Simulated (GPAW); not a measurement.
# Energy loss in TiSe₂ at growing momentum

TiSe₂, trigonal, space group P3̄m1 (No. 164); a = 3.536 Å and c = 6.004 Å. GPAW computed the loss function with PBE in the random-phase approximation, with local fields, on 12 × 12 × 5 k-points and with Lorentzian lines of 0.30 eV full width. Each curve belongs to one momentum that the fast electron hands over, and is widened by a Gaussian of 0.8 eV, much as a spectrometer would do.

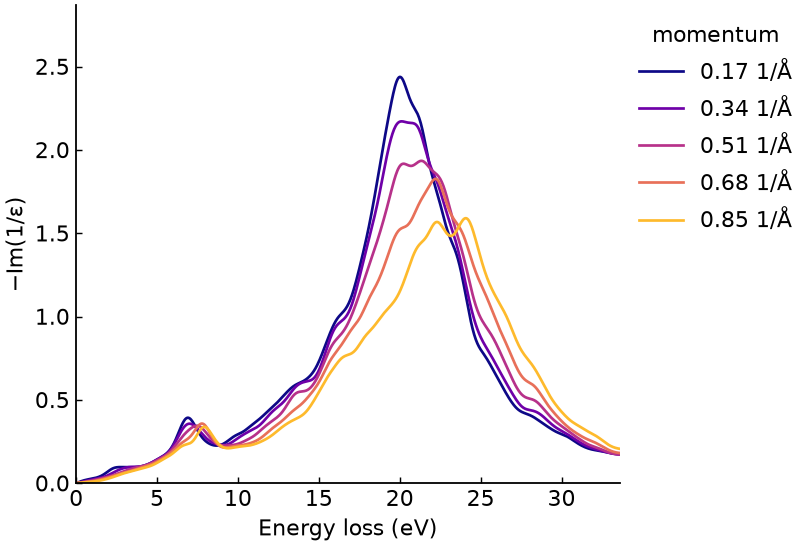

| momentum (1/Å) | highest point (eV) | its height |
| --- | --- | --- |
| 0.17 | 20.0 | 2.44 |
| 0.34 | 20.1 | 2.17 |
| 0.51 | 21.4 | 1.93 |
| 0.68 | 22.2 | 1.83 |
| 0.85 | 24.1 | 1.59 |

The highest point moves up with momentum, from 20.0 to 24.1 eV. Such a step can come from weight that passes from one maximum to another, rather than from one excitation that shifts. A lower peak shifts from 6.9 to 7.9 eV. All momenta lie at a right angle to the main axis.

Small ripples in the curves can come from the mesh.

Measured cost of this study's runs, whether or not they are used above (GPAW, PBE, TiSe2, 3 atoms, cutoff 500 eV), all on 1 thread of Arm Neoverse V1, shared host:

| run | k-mesh | local-field cutoff | wall time |
| --- | --- | --- | --- |
| SCF | 9×9×4 | – | 20 s |
| states at fixed density | 12×12×5 | – | 3.4 min |
| loss spectrum | 12×12×5 | 50 eV | 4.2 min |

Each time is that of one step. Some steps read the files of earlier runs, which need not all be listed here.
